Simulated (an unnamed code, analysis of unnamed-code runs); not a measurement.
**CaC2 (C2/m), Li_i hop between interstitial places: barriers by charge state**

One jump of Li in CaC2 (C2/m) at several charges. The case: Li_i hop between interstitial places.

Main program and level: analysis of the unnamed code runs 0.2.0; migration barriers of one hop by charge state from climbing-image bands, r2SCAN; no image-charge correction, which largely cancels along a path.

## (1) The starting structure

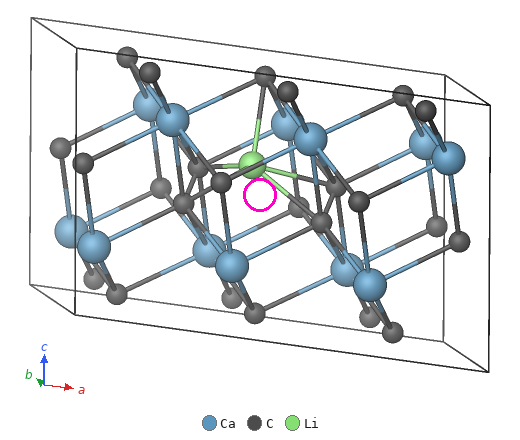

The cell as given, slightly off an axis (calcium blue, carbon dark grey, lithium green). A ring marks the middle of the ideal hop wherever no atom is near it.

The cell holds 37 atoms: 12 Ca, 24 C and 1 Li. Cell: a = 11.472 Å, b = 8.119 Å, c = 7.402 Å, α = 105.0°, β = 90.0°, γ = 118.1°. It derives from CaC2 (space group C2/m). Nearest the centre at fractional (0.500, 0.500, 0.500): Li37 at 1.18 Å, C34 at 2.01 Å, C15 at 2.01 Å, C22 at 2.01 Å, C3 at 2.01 Å, Ca20 at 2.39 Å, Ca13 at 2.39 Å, C21 at 3.19 Å.

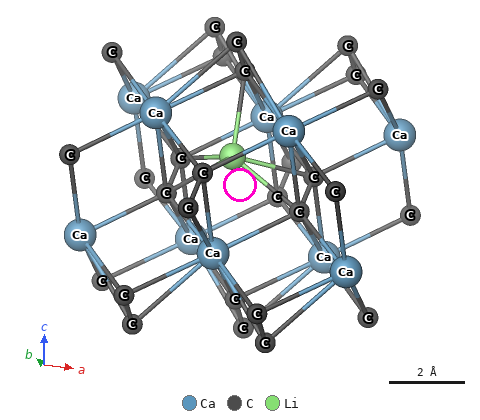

The atoms within 5 Å of the centre. A ring marks the middle of the ideal hop wherever no atom is near it.

As a file:

```xyz
37
Lattice="0.0000 -11.4720 0.0000 -7.1618 3.8240 0.0005 2.1660 0.0000 -7.0781" Properties=species:S:1:pos:R:3 pbc="T T T"
Ca   -0.9205    0.0000   -1.7452
Ca   -0.4944   -1.9120   -5.3327
C    -2.0700   -1.9120   -3.0842
C     0.6551    0.0000   -3.9937
C     1.6959   -1.9120   -6.6660
C    -3.1108    0.0000   -0.4119
Ca   -4.5014    1.9120   -1.7449
Ca   -4.0753    0.0000   -5.3324
C    -5.6509    0.0000   -3.0839
C    -2.9258    1.9120   -3.9934
C    -1.8850    0.0000   -6.6657
C    -6.6917    1.9120   -0.4116
Ca   -0.9205   -3.8240   -1.7452
Ca   -0.4944   -5.7360   -5.3327
C    -2.0700   -5.7360   -3.0842
C     0.6551   -3.8240   -3.9937
C     1.6959   -5.7360   -6.6660
C    -3.1108   -3.8240   -0.4119
Ca   -4.5014   -1.9120   -1.7449
Ca   -4.0753   -3.8240   -5.3324
C    -5.6509   -3.8240   -3.0839
C    -2.9258   -1.9120   -3.9934
C    -1.8850   -3.8240   -6.6657
C    -6.6917   -1.9120   -0.4116
Ca   -0.9205   -7.6480   -1.7452
Ca   -0.4944   -9.5600   -5.3327
C    -2.0700   -9.5600   -3.0842
C     0.6551   -7.6480   -3.9937
C     1.6959   -9.5600   -6.6660
C    -3.1108   -7.6480   -0.4119
Ca   -4.5014   -5.7360   -1.7449
Ca   -4.0753   -7.6480   -5.3324
C    -5.6509   -7.6480   -3.0839
C    -2.9258   -5.7360   -3.9934
C    -1.8850   -7.6480   -6.6657
C    -6.6917   -5.7360   -0.4116
Li   -1.6483   -3.8240   -4.3528
```

The cell's shortest repeat is 7.4 Å.

## (2) The bands

Climbing-image bands with the unnamed code at the zone centre alone, on 4 threads of Arm Neoverse V1, shared host:

| charge | moment (μB) | images | iterations | energies along the band (eV) | time |
| --- | --- | --- | --- | --- | --- |
| +1 | 0 | 7 | 8 | 0.00, 0.09, 0.34, 0.60, 0.71, 0.60, 0.34, 0.09, 0.00 | 6.7 min |
| 0 | 1 | 7 | 5 | 0.00, 0.08, 0.32, 0.56, 0.67, 0.56, 0.30, 0.08, 0.00 | 13 min |

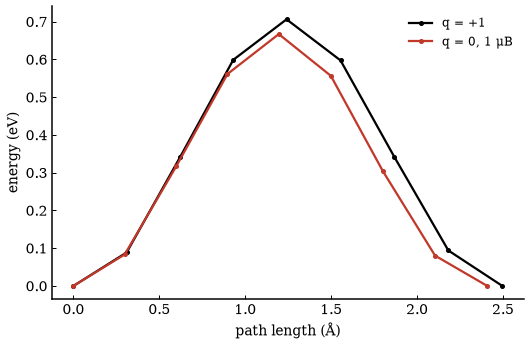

Energy along the path, by charge.

## (3) Barriers and rates

Arrhenius rates with an assumed prefactor of 1e13 per second. The hop rate by temperature:

| temperature (K) | charge +1 (1/s) | charge +0, moment 1 (1/s) |
| --- | --- | --- |
| 200 | 1.6e-5 | 1.5e-4 |
| 300 | 13.6 | 61.9 |
| 400 | 12619 | 39233 |
| 600 | 1.2e7 | 2.5e7 |
| 800 | 3.6e8 | 6.3e8 |
| 1000 | 2.8e9 | 4.3e9 |

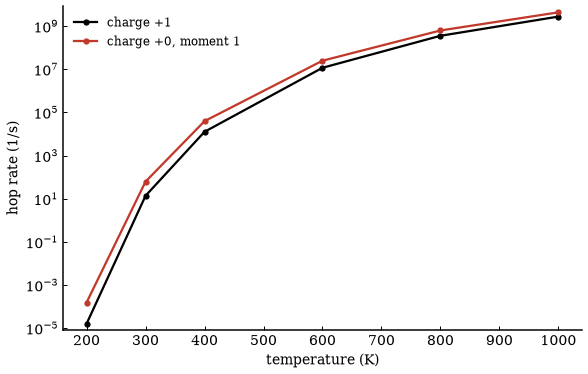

Hop rate against temperature.

## (4) What came out

```json
{"barrier at charge plus 1": "0.71 eV", "barrier at charge 0, 1 μB": "0.67 eV"}
```

The barrier is lowest at charge 0 (0.67 eV) and highest at +1 (0.71 eV). No image-charge correction is applied. The order of the top as a saddle was not checked for all atoms, so a bent path could be lower. Limits: sampling at the zone centre alone can move energies of charged and open-shell states by tenths of an eV or more in cells of this size; periodic copies of the defect are only 7.4 Å apart.

[Logs are printed without paths, hosts, clocks, repeated set-up lines and the standing remarks that a program may print on its own settings, such as how far it seeks lower states.]

[Hosts, paths, dates, database ids (printed as entryN), source tags and the programs' standing remarks are cut or masked in the printed files.]
